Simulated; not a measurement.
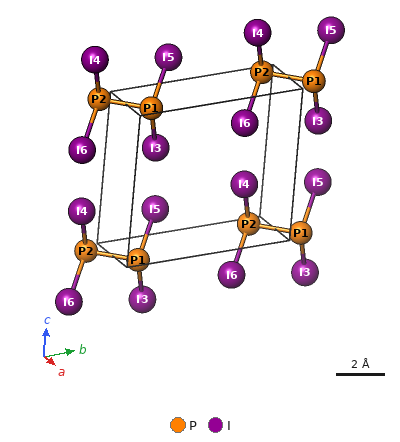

**Figure 1.** The starting structure (ball-and-stick view of the cell of the calculation, seen slightly off an axis; atoms are numbered from 1 in the order of the input). An atom can appear more than once, as a periodic image.

## Geometry relaxation, with input and output: PI₂ (part 1 of 3)

- system: PI₂ (P-1, 6 atoms in the cell)
- method: DFT, r2SCAN+rVV10, plane waves, PAW, no spin polarisation

The structure derives from a Materials Project entry. The geometry comes from this level: pbe-d3bj. Figures and captions count atoms from 1; the log counts them from 0 in places.

The input
```yaml
crystal:
  lattice:
    - [4.3656872484, -0.0657558492, 0.0112455458]
    - [1.0223200578, 6.8926385199, 0.0186666338]
    - [1.9373242214, 0.8682463252, 6.9741834075]
  atoms:
    - { symbol: P, position: [0.6078319538, 0.1430404263, 0.9619289887] }
    - { symbol: P, position: [0.3921680462, 0.8569595737, 0.0380710113] }
    - { symbol: I, position: [0.4294423463, 0.2274342206, 0.658080912] }
    - { symbol: I, position: [0.5705576537, 0.7725657794, 0.341919088] }
    - { symbol: I, position: [0.1733206943, 0.3090872902, 0.1987478564] }
    - { symbol: I, position: [0.8266793057, 0.6909127098, 0.8012521436] }
kpoints:
  mp_grid: { grid: [6, 4, 4] }
hamiltonian:
  xc: r2scan
  dispersion: rvv10
scf:
  occupations: { method: fermi_dirac, width: 0.02 }
relax:
  f_tol: 0.005
  cell: {}
output:
  write_density: true
  write_potential: true
  elf: true
  volumetric_format: npy
```

Run as:
```bash
dft run input.yaml --threads 4 --pin off --max-ram 5529MiB --backend cpu --events-out ev --progress --plain --runs-dir out
```

The program's output
```
Engine: dft, x86_64-unknown-linux-gnu
Pseudopotentials: kind: paw
Pseudopotential: P, paw, valence charge 5, recommended cutoff 500 eV (meta_gga), P.paw
Pseudopotential: I, paw, valence charge 17, recommended cutoff 500 eV (meta_gga), I.paw
Functional definition: r2SCAN+rVV10
  parameter k0 = 0.174
  parameter k1 = 0.065
  parameter a1 = 4.9479
  exchange = r2scan_x(k0 = k0, k1 = k1, a1 = a1)
  correlation = r2scan_c + rvv10(11.95, 0.0093)
Crystal: 6 atoms, lattice volume = 210.116 Å³
Basis set: ecut = 500 eV, 5321 PW (Γ), exchange–correlation on 144×240×240 points (64 copies of the dense FFT grid, shifted against one another)
Bands: 47, of which v1, the nominal top of the filled ones, is band 39 counted from 1 (38 counted from 0)
Symmetry: 2 space group operations
Space group: P-1 (ITA 2), of the structure as read, at distance tolerance 5.9e-5 Å
k-points: 52 of 96
Non-local potential: P, projectors of the file, l = 0: 2, l = 1: 2, l = 2: 2
Non-local potential: I, projectors of the file, l = 0: 2, l = 1: 2, l = 2: 2, l = 3: 2
PAW form: soft (Blöchl's): semilocal exchange-correlation on the pseudo side does not see the compensation charge
rVV10 density: all electrons in the spheres
PAW frozen core: P, regenerated for the run's functional (the file was generated under x = pbe(κ = 0.804, μ = 0.2195149727645171), c = pbe(β = 0.06672455060314922))
PAW frozen core: I, regenerated for the run's functional (the file was generated under x = pbe(κ = 0.804, μ = 0.2195149727645171), c = pbe(β = 0.06672455060314922))
PAW one-centre angular grid: P, 302 points (default); XC on 160 Gauss nodes
PAW one-centre angular grid: I, 590 points (default); XC on 160 Gauss nodes
Initial density: superposition of atomic densities (neutral atoms: chi_scale 0, normalization atom), corrected by the library's trained network
Initial wavefunctions: pseudopotential atomic-orbital guess
Functional: x = r2scan, c = r2scan + rvv10(b = 11.95, C = 0.0093); τ floored in thin density (d = 2e-4 eV/Å³)
SCF iter   1: F=—  HF=-31621.443484 eV  |F-HF|=—  |Δ(HF+E_count)|=         —  Δρ=4.28e-3  dr2=9.98e-2  dr2_τ=1.80e-2  ethr=1.77e-3  ⟨swp⟩=10.8  Hψ=11935  notcnv=0  defer=3
preconditioner: auto → Resta (q_TF=auto, 2.313 Å⁻¹)  ε∞=3.6  [insulator: Δε(μ)=1.718 eV  Ē_g=9.772 eV  σ=0.020 eV  W_gap=1.00  n_scr=46 (ndim 8)  ℏωp=15.8 eV  f_vac=0.038  D(μ)=0.00/eV (n_scr^D=0)  ε∞_Penn≈3.6]
SCF iter   2: F=—  HF=-31621.448596 eV  |F-HF|=—  |Δ(HF+E_count)|=   5.11e-3  Δρ=1.91e-3  dr2=8.30e-3  dr2_τ=5.37e-4  ethr=1.28e-4  ⟨swp⟩=3.0  Hψ=4028  notcnv=0  defer=156
SCF iter   3: F=—  HF=-31621.446934 eV  |F-HF|=—  |Δ(HF+E_count)|=   1.66e-3  Δρ=7.69e-4  dr2=1.36e-3  dr2_τ=3.98e-5  ethr=1.06e-5  ⟨swp⟩=3.0  Hψ=4976  notcnv=0  defer=156
SCF iter   4: F=—  HF=-31621.446872 eV  |F-HF|=—  |Δ(HF+E_count)|=   6.19e-5  Δρ=1.68e-4  dr2=6.66e-5  dr2_τ=5.75e-6  ethr=1.74e-6  ⟨swp⟩=2.0  Hψ=3011  notcnv=0  defer=156
SCF iter   5: F=—  HF=-31621.446885 eV  |F-HF|=—  |Δ(HF+E_count)|=   1.26e-5  Δρ=3.50e-5  dr2=3.24e-6  dr2_τ=1.10e-7  ethr=8.53e-8  ⟨swp⟩=2.0  Hψ=3276  notcnv=0  defer=156
SCF iter   6: F=—  HF=-31621.446888 eV  |F-HF|=—  |Δ(HF+E_count)|=   2.56e-6  Δρ=1.06e-5  dr2=2.97e-7  dr2_τ=8.87e-9  ethr=4.15e-9  ⟨swp⟩=2.0  Hψ=3276  notcnv=0  defer=156
SCF iter   7: F=-31621.446888 eV  HF=-31621.446888 eV  |F-HF|=4.28e-9  |Δ(HF+E_count)|=   1.29e-7  Δρ=3.08e-6  dr2=2.05e-8  dr2_τ=1.26e-9  ethr=1.28e-10  ⟨swp⟩=10.9  Hψ=16356  notcnv=0
SCF 1 converged in 7 iterations: F = -31621.446888 eV  dr2 = 2.05e-8
  greatest PAW one-centre occupation: 0.999 electrons in one spin orbital (limit 2), on the I atom at site 3 (counted from 0), in its partial waves of l = 2
relax step   1: F+E_penalty+E_count = -31621.44688763 eV  Δ(F+E_penalty+E_count) = +0.000e0 eV  max|allowed force component| = 2.226e-1 eV/Å  Δτ_max = 0.0000 Å  P = +0.163 GPa  Ω = 210.116 Å³  (7 SCF iters, dr2 threshold 1.00e-7 eV, accepted)
Crystal: 6 atoms, lattice volume = 221.762 Å³
Basis set: ecut = 500 eV, 5613 PW (Γ), exchange–correlation on 144×240×240 points (64 copies of the dense FFT grid, shifted against one another)
rVV10 density: all electrons in the spheres
Initial density: handed on by an earlier stage of this run
Initial wavefunctions: those handed on with the density
iter 1 solved again at ethr=2.07e-5 eV; its pass at ethr=3.10e-3 eV (dr2=1.62e-2 eV) is discarded
SCF iter   1: F=—  HF=-31621.197581 eV  |F-HF|=—  |Δ(HF+E_count)|=         —  Δρ=3.92e-3  dr2=1.61e-2  dr2_τ=1.37e-1  ethr=2.07e-5  ⟨swp⟩=4.2  Hψ=14058  notcnv=0
preconditioner: auto → Resta (q_TF=auto, 2.292 Å⁻¹)  ε∞=3.5  [insulator: Δε(μ)=1.818 eV  Ē_g=9.731 eV  σ=0.020 eV  W_gap=1.00  n_scr=46 (ndim 8)  ℏωp=15.4 eV  f_vac=0.061  D(μ)=0.00/eV (n_scr^D=0)  ε∞_Penn≈3.5]
SCF iter   2: F=—  HF=-31621.457010 eV  |F-HF|=—  |Δ(HF+E_count)|=   2.59e-1  Δρ=1.95e-3  dr2=5.95e-3  dr2_τ=1.84e-4  ethr=2.06e-5  ⟨swp⟩=4.6  Hψ=5391  notcnv=0
SCF iter   3: F=—  HF=-31621.458657 eV  |F-HF|=—  |Δ(HF+E_count)|=   1.65e-3  Δρ=7.90e-4  dr2=9.26e-4  dr2_τ=2.58e-5  ethr=7.63e-6  ⟨swp⟩=2.8  Hψ=3509  notcnv=0
SCF iter   4: F=—  HF=-31621.459143 eV  |F-HF|=—  |Δ(HF+E_count)|=   4.86e-4  Δρ=1.54e-4  dr2=5.84e-5  dr2_τ=2.98e-6  ethr=1.19e-6  ⟨swp⟩=2.0  Hψ=3504  notcnv=0
SCF iter   5: F=—  HF=-31621.459180 eV  |F-HF|=—  |Δ(HF+E_count)|=   3.70e-5  Δρ=5.04e-5  dr2=5.76e-6  dr2_τ=1.13e-7  ethr=7.49e-8  ⟨swp⟩=3.0  Hψ=5239  notcnv=0
SCF iter   6: F=-31621.459184 eV  HF=-31621.459184 eV  |F-HF|=9.23e-8  |Δ(HF+E_count)|=   3.79e-6  Δρ=1.38e-5  dr2=5.65e-7  dr2_τ=7.97e-9  ethr=7.69e-10  ⟨swp⟩=10.0  Hψ=18746  notcnv=0
SCF 2 converged in 6 iterations: F = -31621.459184 eV  dr2 = 5.65e-7
relax step   2: F+E_penalty+E_count = -31621.45918403 eV  Δ(F+E_penalty+E_count) = -1.230e-2 eV  max|allowed force component| = 1.106e-1 eV/Å  Δτ_max = 0.0677 Å  P = -0.050 GPa  Ω = 221.762 Å³  energy of the carried Pulay correction = -1.582e-3 eV  (6 SCF iters, dr2 threshold 6.00e-7 eV, accepted)
Crystal: 6 atoms, lattice volume = 219.768 Å³
Basis set: ecut = 500 eV, 5539 PW (Γ), exchange–correlation on 144×240×240 points (64 copies of the dense FFT grid, shifted against one another)
rVV10 density: all electrons in the spheres
iter 1 solved again at ethr=5.28e-6 eV; its pass at ethr=3.10e-3 eV (dr2=4.12e-3 eV) is discarded
SCF iter   1: F=—  HF=-31621.451923 eV  |F-HF|=—  |Δ(HF+E_count)|=         —  Δρ=1.40e-3  dr2=4.17e-3  dr2_τ=3.27e-2  ethr=5.28e-6  ⟨swp⟩=3.8  Hψ=13749  notcnv=0
preconditioner: auto → Resta (q_TF=auto, 2.296 Å⁻¹)  ε∞=3.5  [insulator: Δε(μ)=1.805 eV  Ē_g=9.759 eV  σ=0.020 eV  W_gap=1.00  n_scr=46 (ndim 8)  ℏωp=15.4 eV  f_vac=0.051  D(μ)=0.00/eV (n_scr^D=0)  ε∞_Penn≈3.5]
SCF iter   2: F=—  HF=-31621.461278 eV  |F-HF|=—  |Δ(HF+E_count)|=   9.35e-3  Δρ=7.70e-4  dr2=8.13e-4  dr2_τ=2.68e-5  ethr=5.28e-6  ⟨swp⟩=4.8  Hψ=6054  notcnv=0
SCF iter   3: F=—  HF=-31621.461772 eV  |F-HF|=—  |Δ(HF+E_count)|=   4.95e-4  Δρ=2.01e-4  dr2=9.09e-5  dr2_τ=3.14e-6  ethr=1.04e-6  ⟨swp⟩=2.0  Hψ=3537  notcnv=0
SCF iter   4: F=—  HF=-31621.461815 eV  |F-HF|=—  |Δ(HF+E_count)|=   4.27e-5  Δρ=4.85e-5  dr2=6.79e-6  dr2_τ=1.54e-7  ethr=1.17e-7  ⟨swp⟩=2.1  Hψ=3323  notcnv=0
SCF iter   5: F=—  HF=-31621.461818 eV  |F-HF|=—  |Δ(HF+E_count)|=   3.20e-6  Δρ=1.82e-5  dr2=1.56e-6  dr2_τ=3.76e-8  ethr=8.70e-9  ⟨swp⟩=3.0  Hψ=5218  notcnv=0
SCF iter   6: F=-31621.461818 eV  HF=-31621.461818 eV  |F-HF|=3.87e-8  |Δ(HF+E_count)|=   2.04e-7  Δρ=5.22e-6  dr2=7.21e-8  dr2_τ=1.93e-9  ethr=7.69e-10  ⟨swp⟩=12.0  Hψ=17978  notcnv=0
SCF 3 converged in 6 iterations: F = -31621.461818 eV  dr2 = 7.21e-8
relax step   3: F+E_penalty+E_count = -31621.46181840 eV  Δ(F+E_penalty+E_count) = -2.634e-3 eV  max|allowed force component| = 5.709e-2 eV/Å  Δτ_max = 0.0376 Å  P = -0.004 GPa  Ω = 219.768 Å³  energy of the carried Pulay correction = -1.317e-3 eV  (6 SCF iters, dr2 threshold 6.00e-7 eV, accepted)
Crystal: 6 atoms, lattice volume = 218.778 Å³
Basis set: ecut = 500 eV, 5527 PW (Γ), exchange–correlation on 144×240×240 points (64 copies of the dense FFT grid, shifted against one another)
rVV10 density: all electrons in the spheres
iter 1 solved again at ethr=2.22e-6 eV; its pass at ethr=3.10e-3 eV (dr2=1.73e-3 eV) is discarded
SCF iter   1: F=—  HF=-31621.457864 eV  |F-HF|=—  |Δ(HF+E_count)|=         —  Δρ=1.02e-3  dr2=1.84e-3  dr2_τ=1.33e-2  ethr=2.22e-6  ⟨swp⟩=3.9  Hψ=13721  notcnv=0
preconditioner: auto → Resta (q_TF=auto, 2.297 Å⁻¹)  ε∞=3.5  [insulator: Δε(μ)=1.798 eV  Ē_g=9.760 eV  σ=0.020 eV  W_gap=1.00  n_scr=46 (ndim 8)  ℏωp=15.5 eV  f_vac=0.050  D(μ)=0.00/eV (n_scr^D=0)  ε∞_Penn≈3.5]
SCF iter   2: F=—  HF=-31621.463727 eV  |F-HF|=—  |Δ(HF+E_count)|=   5.86e-3  Δρ=5.50e-4  dr2=3.65e-4  dr2_τ=1.30e-5  ethr=2.22e-6  ⟨swp⟩=4.0  Hψ=5924  notcnv=0  defer=1
SCF iter   3: F=—  HF=-31621.463948 eV  |F-HF|=—  |Δ(HF+E_count)|=   2.21e-4  Δρ=1.55e-4  dr2=5.65e-5  dr2_τ=1.41e-6  ethr=4.68e-7  ⟨swp⟩=2.6  Hψ=3973  notcnv=0
SCF iter   4: F=—  HF=-31621.463972 eV  |F-HF|=—  |Δ(HF+E_count)|=   2.38e-5  Δρ=3.63e-5  dr2=4.14e-6  dr2_τ=1.45e-7  ethr=7.25e-8  ⟨swp⟩=2.0  Hψ=3120  notcnv=0
SCF iter   5: F=—  HF=-31621.463973 eV  |F-HF|=—  |Δ(HF+E_count)|=   1.53e-6  Δρ=1.52e-5  dr2=6.70e-7  dr2_τ=1.44e-8  ethr=5.30e-9  ⟨swp⟩=2.1  Hψ=3642  notcnv=0
SCF iter   6: F=-31621.463973 eV  HF=-31621.463973 eV  |F-HF|=3.68e-9  |Δ(HF+E_count)|=   3.21e-7  Δρ=3.66e-6  dr2=3.63e-8  dr2_τ=8.16e-10  ethr=2.61e-10  ⟨swp⟩=11.8  Hψ=16877  notcnv=0
SCF 4 converged in 6 iterations: F = -31621.463973 eV  dr2 = 3.63e-8
relax step   4: F+E_penalty+E_count = -31621.46397341 eV  Δ(F+E_penalty+E_count) = -2.155e-3 eV  max|allowed force component| = 1.643e-2 eV/Å  Δτ_max = 0.0232 Å  P = +0.029 GPa  Ω = 218.778 Å³  energy of the carried Pulay correction = -1.185e-3 eV  (6 SCF iters, dr2 threshold 2.04e-7 eV, accepted)
Crystal: 6 atoms, lattice volume = 218.988 Å³
Basis set: ecut = 500 eV, 5531 PW (Γ), exchange–correlation on 144×240×240 points (64 copies of the dense FFT grid, shifted against one another)
rVV10 density: all electrons in the spheres
iter 1 solved again at ethr=3.90e-7 eV; its pass at ethr=3.10e-3 eV (dr2=3.04e-4 eV) is discarded
SCF iter   1: F=—  HF=-31621.463025 eV  |F-HF|=—  |Δ(HF+E_count)|=         —  Δρ=4.34e-4  dr2=3.03e-4  dr2_τ=2.91e-3  ethr=3.90e-7  ⟨swp⟩=3.2  Hψ=13453  notcnv=0
preconditioner: auto → Resta (q_TF=auto, 2.297 Å⁻¹)  ε∞=3.5  [insulator: Δε(μ)=1.801 eV  Ē_g=9.757 eV  σ=0.020 eV  W_gap=1.00  n_scr=46 (ndim 8)  ℏωp=15.5 eV  f_vac=0.051  D(μ)=0.00/eV (n_scr^D=0)  ε∞_Penn≈3.5]
SCF iter   2: F=—  HF=-31621.464113 eV  |F-HF|=—  |Δ(HF+E_count)|=   1.09e-3  Δρ=2.37e-4  dr2=7.76e-5  dr2_τ=2.42e-6  ethr=3.88e-7  ⟨swp⟩=3.0  Hψ=5875  notcnv=0
SCF iter   3: F=—  HF=-31621.464156 eV  |F-HF|=—  |Δ(HF+E_count)|=   4.30e-5  Δρ=4.67e-5  dr2=5.81e-6  dr2_τ=1.34e-7  ethr=9.95e-8  ⟨swp⟩=2.5  Hψ=3646  notcnv=0
SCF iter   4: F=—  HF=-31621.464163 eV  |F-HF|=—  |Δ(HF+E_count)|=   6.87e-6  Δρ=1.36e-5  dr2=5.06e-7  dr2_τ=1.02e-8  ethr=7.45e-9  ⟨swp⟩=2.1  Hψ=3310  notcnv=0
SCF iter   5: F=—  HF=-31621.464163 eV  |F-HF|=—  |Δ(HF+E_count)|=   3.13e-7  Δρ=4.37e-6  dr2=1.16e-7  dr2_τ=2.54e-9  ethr=6.49e-10  ⟨swp⟩=2.0  Hψ=3376  notcnv=0
SCF iter   6: F=-31621.464163 eV  HF=-31621.464163 eV  |F-HF|=4.73e-10  |Δ(HF+E_count)|=   4.10e-9  Δρ=1.54e-6  dr2=6.99e-9  dr2_τ=1.52e-10  ethr=3.19e-11  ⟨swp⟩=8.1  Hψ=16500  notcnv=0
SCF 5 converged in 6 iterations: F = -31621.464163 eV  dr2 = 6.99e-9
relax step   5: F+E_penalty+E_count = -31621.46416325 eV  Δ(F+E_penalty+E_count) = -1.898e-4 eV  max|allowed force component| = 7.530e-3 eV/Å  Δτ_max = 0.0104 Å  P = -0.007 GPa  Ω = 218.988 Å³  energy of the carried Pulay correction = -1.213e-3 eV  (6 SCF iters, dr2 threshold 2.49e-8 eV, accepted)
Crystal: 6 atoms, lattice volume = 218.984 Å³
Basis set: ecut = 500 eV, 5535 PW (Γ), exchange–correlation on 144×240×240 points (64 copies of the dense FFT grid, shifted against one another)
rVV10 density: all electrons in the spheres
iter 1 solved again at ethr=2.82e-7 eV; its pass at ethr=3.10e-3 eV (dr2=2.20e-4 eV) is discarded
```

Timing: the r2SCAN+rVV10 relaxation behind this (6 atoms in its input) took 70 s on 4 threads of AMD EPYC 9R45 (Zen 5), with a peak memory of 1.6 GiB. The host was shared, so the time is rough. The program was a development build.
